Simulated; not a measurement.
# Ti: biaxial against axial strain, part 2 of 3

Aim: for Ti, strain the cell in the xy plane and along z independently.

DFT PBEsol, scalar-relativistic, plane waves, PAW.

## 12. At p = -0.050, q = -0.025

Input file input.yaml:

```yaml
crystal:
  lattice:
    - [-1.55895, 1.55895, 1.599975]
    - [1.55895, -1.55895, 1.599975]
    - [1.55895, 1.55895, -1.599975]
  atoms:
    - { symbol: Ti, position: [0.0, 0.0, 0.0] }
basis:
  ecutwfc: 420
kpoints:
  mp_grid: { grid: [20, 20, 20] }
hamiltonian:
  xc: pbesol
scf:
  occupations: { method: gaussian, width: 0.15 }
output:
  forces: true
  stress: true
  eigenvalues: true
```

Launch:

```console
> dft run input.yaml --threads 1 --pin off --max-ram 2560MiB --backend cpu --events-out ev --progress --plain --runs-dir out
```

Standard output, cut to the lines that bear on the results:

```text
Warning: RAYON_NUM_THREADS=1 ignored (pool sized by the plan → 1); use --threads N
[...]
Pseudopotentials: kind: paw
Pseudopotential: Ti, paw, valence charge 12, recommended cutoff 420 eV (normal), Ti.paw
Functional definition: PBEsol
[...]
Crystal: 1 atoms, lattice volume = 15.554 Å³
Basis set: ecut = 420 eV, 321 PW (Γ), exchange–correlation on 40×40×40 points (8 copies of the dense FFT grid, shifted against one another)
[...]
Fermi energy:    14.792895 eV
[...]
--- Forces (eV/Å), atoms counted from 1 ---
  atom   1  Ti     0.00000000     0.00000000    -0.00000000
[...]
--- Stress (GPa, compression-positive) ---
        7.617880       0.000000       0.000000
        0.000000       7.617880      -0.000000
        0.000000      -0.000000       7.961884
  P = ⅓ Tr σ = 7.7325 GPa (77.325 kbar)
--- Band table (eV; the first three rows and the last of 641) ---
  k-point 0: bands = ["-41.2486", "-17.0622", "-17.0622", "-17.0616", "8.6648", "15.8096", "15.8096", "16.0193", "17.7806", "18.0292"]
[...]
```

It took 10 s on 1 thread of Intel Xeon Platinum 8259CL at 2.50GHz (Skylake/Cascade Lake), shared host; peak memory 0.45 GiB.

## 13. Point p = -0.050, q = 0.025

Input file input.yaml:

```yaml
crystal:
  lattice:
    - [-1.55895, 1.55895, 1.682025]
    - [1.55895, -1.55895, 1.682025]
    - [1.55895, 1.55895, -1.682025]
  atoms:
    - { symbol: Ti, position: [0.0, 0.0, 0.0] }
basis:
  ecutwfc: 420
kpoints:
  mp_grid: { grid: [20, 20, 20] }
hamiltonian:
  xc: pbesol
scf:
  occupations: { method: gaussian, width: 0.15 }
output:
  forces: true
  stress: true
  eigenvalues: true
  write_density: true
  write_potential: true
  elf: true
  volumetric_format: npy
```

Launch:

```console
> dft run input.yaml --threads 1 --pin off --max-ram 2560MiB --backend cpu --events-out ev --progress --plain --runs-dir out
```

Standard output, cut to the lines that bear on the results:

```text
[...]
SCF converged after 6 iterations
Free energy (F): -2473.807009 eV
[...]
E sigma→0 (E₀):  -2473.794746 eV
Entropy (-TS):   -0.024527 eV (-24.527 meV/atom)
Fermi energy:    13.974972 eV
[...]
--- Forces (eV/Å), atoms counted from 1 ---
  atom   1  Ti    -0.00000000     0.00000000     0.00000000
[...]
--- Stress (GPa, compression-positive) ---
        1.156518      -0.000000      -0.000000
       -0.000000       1.156518       0.000000
        0.000000      -0.000000       2.350736
  P = ⅓ Tr σ = 1.5546 GPa (15.546 kbar)
--- Band table (eV; the first three rows and the last of 641) ---
  k-point 0: bands = ["-42.1859", "-18.0765", "-18.0765", "-18.0720", "7.9098", "14.8424", "14.8424", "15.3927", "16.5409", "17.1821"]
[...]
```

Run time: 15 s. Hardware: 1 thread of Intel Xeon Platinum 8259CL at 2.50GHz (Skylake/Cascade Lake), shared host; peak memory 0.46 GiB.

The maps below are laid out on this run's own conventional cell (a, b, c = 3.118, 3.118, 3.364 Å).

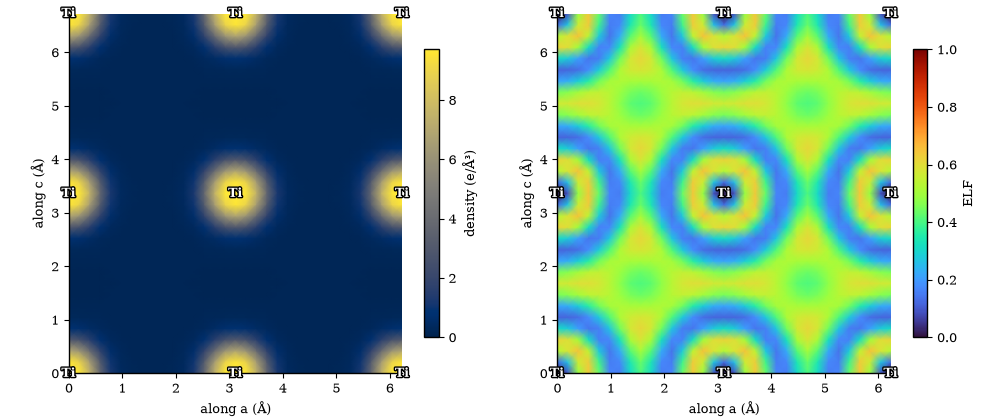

Density (left) and ELF (right) in a lattice plane of the grid's cell (edges 3.12 and 3.36 Å, at 0.000 of the third edge), which holds Ti. Only atoms in the plane are labelled. Both are smooth fields of the valence electrons: close to the nuclei they are not physical.

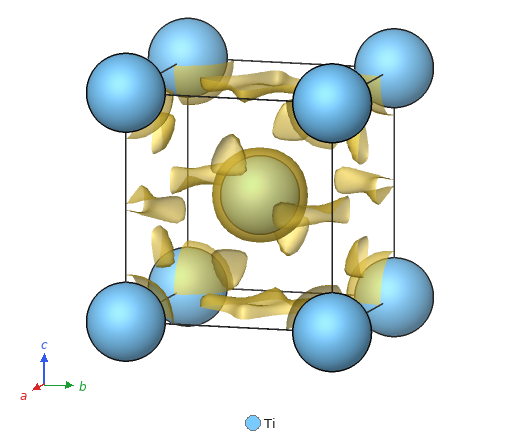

Surface of ELF = 0.55, drawn in one cell.

Outside the cores ELF peaks at 0.61 between the atoms, 1.8 Å from Ti.

## 14. At p = -0.025, q = -0.050

Input file input.yaml:

```yaml
crystal:
  lattice:
    - [-1.599975, 1.599975, 1.55895]
    - [1.599975, -1.599975, 1.55895]
    - [1.599975, 1.599975, -1.55895]
  atoms:
    - { symbol: Ti, position: [0.0, 0.0, 0.0] }
basis:
  ecutwfc: 420
kpoints:
  mp_grid: { grid: [20, 20, 20] }
hamiltonian:
  xc: pbesol
scf:
  occupations: { method: gaussian, width: 0.15 }
output:
  forces: true
  stress: true
  eigenvalues: true
```

Launch:

```console
> dft run input.yaml --threads 1 --pin off --max-ram 2560MiB --backend cpu --events-out ev --progress --plain --runs-dir out
```

Standard output, cut to the lines that bear on the results:

```text
[...]
SCF converged after 6 iterations
Free energy (F): -2473.797478 eV
[...]
E sigma→0 (E₀):  -2473.786065 eV
Entropy (-TS):   -0.022826 eV (-22.826 meV/atom)
Fermi energy:    14.354366 eV
[...]
--- Forces (eV/Å), atoms counted from 1 ---
  atom   1  Ti    -0.00000000     0.00000000     0.00000000
[...]
--- Stress (GPa, compression-positive) ---
        4.519026       0.000000      -0.000000
        0.000000       4.519026       0.000000
        0.000000      -0.000000       3.879804
  P = ⅓ Tr σ = 4.3060 GPa (43.060 kbar)
--- Band table (eV; the first three rows and the last of 641) ---
  k-point 0: bands = ["-41.7347", "-17.5893", "-17.5889", "-17.5889", "8.2663", "15.2795", "15.4902", "15.4902", "17.2577", "17.5078"]
[...]
```

Wall time 10 s (1 thread of Intel Xeon Platinum 8259CL at 2.50GHz (Skylake/Cascade Lake), shared host); peak memory 0.44 GiB.

## 15. At p = -0.025, q = 0.000

Edit input.yaml of step 14 so:

```diff
@@ -2,5 +2,5 @@
   lattice:
-    - [-1.599975, 1.599975, 1.55895]
-    - [1.599975, -1.599975, 1.55895]
-    - [1.599975, 1.599975, -1.55895]
+    - [-1.599975, 1.599975, 1.641]
+    - [1.599975, -1.599975, 1.641]
+    - [1.599975, 1.599975, -1.641]
   atoms:
```

Launch:

```console
> dft run input.yaml --threads 1 --pin off --max-ram 2560MiB --backend cpu --events-out ev --progress --plain --runs-dir out
```

Standard output, cut to the lines that bear on the results:

```text
Warning: RAYON_NUM_THREADS=1 ignored (pool sized by the plan → 1); use --threads N
[...]
Pseudopotentials: kind: paw
Pseudopotential: Ti, paw, valence charge 12, recommended cutoff 420 eV (normal), Ti.paw
Functional definition: PBEsol
[...]
Crystal: 1 atoms, lattice volume = 16.803 Å³
Basis set: ecut = 420 eV, 321 PW (Γ), exchange–correlation on 40×40×40 points (8 copies of the dense FFT grid, shifted against one another)
[...]
Fermi energy:    13.517613 eV
[...]
--- Forces (eV/Å), atoms counted from 1 ---
  atom   1  Ti     0.00000000     0.00000000     0.00000000
[...]
--- Stress (GPa, compression-positive) ---
       -1.844919       0.000000      -0.000000
        0.000000      -1.844919       0.000000
       -0.000000       0.000000      -1.316519
  P = ⅓ Tr σ = -1.6688 GPa (-16.688 kbar)
--- Band table (eV; the first three rows and the last of 641) ---
  k-point 0: bands = ["-42.6715", "-18.5976", "-18.5976", "-18.5961", "7.5185", "14.4771", "14.4771", "14.6619", "16.2740", "16.4908"]
[...]
```

Wall time 7.9 s (1 thread of Intel Xeon Platinum 8259CL at 2.50GHz (Skylake/Cascade Lake), shared host); peak memory 0.45 GiB.

## 16. Point p = -0.025, q = 0.050

Edit input.yaml of step 15 so:

```diff
@@ -2,5 +2,5 @@
   lattice:
-    - [-1.599975, 1.599975, 1.641]
-    - [1.599975, -1.599975, 1.641]
-    - [1.599975, 1.599975, -1.641]
+    - [-1.599975, 1.599975, 1.72305]
+    - [1.599975, -1.599975, 1.72305]
+    - [1.599975, 1.599975, -1.72305]
   atoms:
```

Launch:

```console
> dft run input.yaml --threads 1 --pin off --max-ram 2560MiB --backend cpu --events-out ev --progress --plain --runs-dir out
```

Standard output, cut to the lines that bear on the results:

```text
[...]
SCF converged after 6 iterations
Free energy (F): -2473.785655 eV
[...]
E sigma→0 (E₀):  -2473.771973 eV
Entropy (-TS):   -0.027364 eV (-27.364 meV/atom)
Fermi energy:    12.771691 eV
[...]
--- Forces (eV/Å), atoms counted from 1 ---
  atom   1  Ti    -0.00000000     0.00000000    -0.00000000
[...]
--- Stress (GPa, compression-positive) ---
       -6.865393       0.000000      -0.000000
        0.000000      -6.865393      -0.000000
       -0.000000      -0.000000      -5.345093
  P = ⅓ Tr σ = -6.3586 GPa (-63.586 kbar)
--- Band table (eV; the first three rows and the last of 641) ---
  k-point 0: bands = ["-43.5411", "-19.5256", "-19.5256", "-19.5196", "6.8528", "13.5906", "13.5906", "14.0761", "15.1459", "15.7068"]
[...]
```

It took 8.1 s on 1 thread of Intel Xeon Platinum 8259CL at 2.50GHz (Skylake/Cascade Lake), shared host; peak memory 0.46 GiB.

## 17. Point p = 0.000, q = -0.025

Edit input.yaml of step 16 so:

```diff
@@ -2,5 +2,5 @@
   lattice:
-    - [-1.599975, 1.599975, 1.72305]
-    - [1.599975, -1.599975, 1.72305]
-    - [1.599975, 1.599975, -1.72305]
+    - [-1.641, 1.641, 1.599975]
+    - [1.641, -1.641, 1.599975]
+    - [1.641, 1.641, -1.599975]
   atoms:
```

Launch:

```console
> dft run input.yaml --threads 1 --pin off --max-ram 2560MiB --backend cpu --events-out ev --progress --plain --runs-dir out
```

Standard output, cut to the lines that bear on the results:

```text
[...]
SCF converged after 6 iterations
Free energy (F): -2473.795726 eV
[...]
E sigma→0 (E₀):  -2473.782736 eV
Entropy (-TS):   -0.025981 eV (-25.981 meV/atom)
Fermi energy:    13.118721 eV
[...]
--- Forces (eV/Å), atoms counted from 1 ---
  atom   1  Ti    -0.00000000    -0.00000000     0.00000000
[...]
--- Stress (GPa, compression-positive) ---
       -4.030764       0.000000       0.000000
        0.000000      -4.030764       0.000000
       -0.000000       0.000000      -4.738538
  P = ⅓ Tr σ = -4.2667 GPa (-42.667 kbar)
--- Band table (eV; the first three rows and the last of 641) ---
  k-point 0: bands = ["-43.1222", "-19.0795", "-19.0781", "-19.0781", "7.1677", "13.9931", "14.1785", "14.1785", "15.7945", "16.0127"]
[...]
```

Wall time 11 s (1 thread of Intel Xeon Platinum 8259CL at 2.50GHz (Skylake/Cascade Lake), shared host); peak memory 0.46 GiB.

## 18. p = 0.000, q = 0.025

Edit input.yaml of step 17 so:

```diff
@@ -2,5 +2,5 @@
   lattice:
-    - [-1.641, 1.641, 1.599975]
-    - [1.641, -1.641, 1.599975]
-    - [1.641, 1.641, -1.599975]
+    - [-1.641, 1.641, 1.682025]
+    - [1.641, -1.641, 1.682025]
+    - [1.641, 1.641, -1.682025]
   atoms:
```

Launch:

```console
> dft run input.yaml --threads 1 --pin off --max-ram 2560MiB --backend cpu --events-out ev --progress --plain --runs-dir out
```

Standard output, cut to the lines that bear on the results:

```text
[...]
SCF converged after 6 iterations
Free energy (F): -2473.759228 eV
[...]
E sigma→0 (E₀):  -2473.745244 eV
Entropy (-TS):   -0.027968 eV (-27.968 meV/atom)
Fermi energy:    12.356715 eV
[...]
--- Forces (eV/Å), atoms counted from 1 ---
  atom   1  Ti    -0.00000000     0.00000000     0.00000000
[...]
--- Stress (GPa, compression-positive) ---
       -8.952710       0.000000       0.000000
        0.000000      -8.952710       0.000000
        0.000000       0.000000      -8.350051
  P = ⅓ Tr σ = -8.7518 GPa (-87.518 kbar)
--- Band table (eV; the first three rows and the last of 641) ---
  k-point 0: bands = ["-43.9892", "-19.9999", "-19.9999", "-19.9976", "6.5081", "13.2532", "13.2532", "13.4162", "14.8917", "15.0814"]
[...]
```

Run time: 10 s. Hardware: 1 thread of Intel Xeon Platinum 8259CL at 2.50GHz (Skylake/Cascade Lake), shared host; peak memory 0.43 GiB.

## 19. At p = 0.025, q = -0.050

Edit input.yaml of step 18 so:

```diff
@@ -2,5 +2,5 @@
   lattice:
-    - [-1.641, 1.641, 1.682025]
-    - [1.641, -1.641, 1.682025]
-    - [1.641, 1.641, -1.682025]
+    - [-1.682025, 1.682025, 1.55895]
+    - [1.682025, -1.682025, 1.55895]
+    - [1.682025, 1.682025, -1.55895]
   atoms:
@@ -19 +19,5 @@
   eigenvalues: true
+  write_density: true
+  write_potential: true
+  elf: true
+  volumetric_format: npy
```

Launch:

```console
> dft run input.yaml --threads 1 --pin off --max-ram 2560MiB --backend cpu --events-out ev --progress --plain --runs-dir out
```

Standard output, cut to the lines that bear on the results:

```text
[...]
SCF converged after 6 iterations
Free energy (F): -2473.787788 eV
[...]
E sigma→0 (E₀):  -2473.774644 eV
Entropy (-TS):   -0.026289 eV (-26.289 meV/atom)
Fermi energy:    12.773488 eV
[...]
--- Forces (eV/Å), atoms counted from 1 ---
  atom   1  Ti    -0.00000000     0.00000000     0.00000000
[...]
--- Stress (GPa, compression-positive) ---
       -5.662853      -0.000000       0.000000
       -0.000000      -5.662853       0.000000
        0.000000       0.000000      -7.899353
  P = ⅓ Tr σ = -6.4084 GPa (-64.084 kbar)
--- Band table (eV; the first three rows and the last of 641) ---
  k-point 0: bands = ["-43.5397", "-19.5230", "-19.5207", "-19.5207", "6.8544", "13.3825", "13.9408", "13.9408", "15.1009", "15.7539"]
[...]
```

Wall time 11 s (1 thread of Intel Xeon Platinum 8259CL at 2.50GHz (Skylake/Cascade Lake), shared host); peak memory 0.47 GiB.

Axes a, b and c in the maps are those of this run's conventional cell (a, b, c = 3.364, 3.364, 3.118 Å).

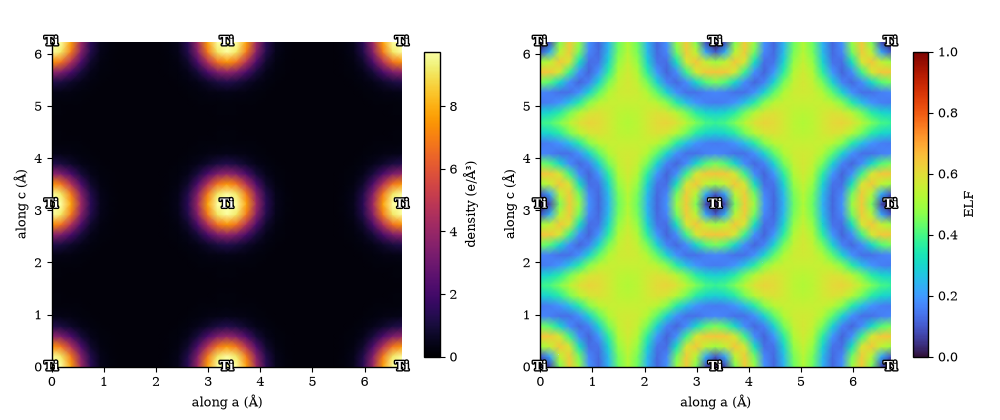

Density (left) and ELF (right) in a lattice plane of the grid's cell (edges 3.36 and 3.12 Å, at 0.000 of the third edge), which holds Ti. Only atoms in the plane are labelled. Both are smooth fields of the valence electrons: close to the nuclei they are not physical.

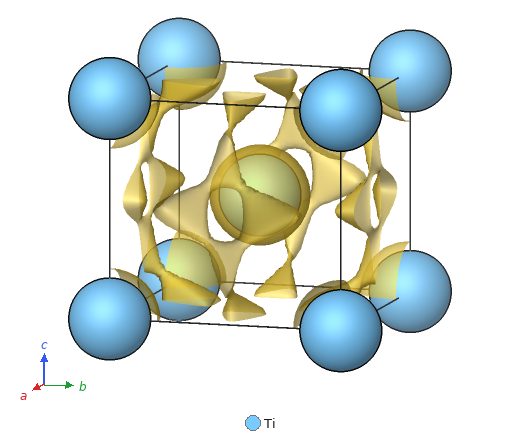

Surface of ELF = 0.55, drawn in one cell.

The highest ELF values outside the cores: 0.61 between the atoms, 1.8 Å from Ti.

(Part 2 of 3 ends here.)
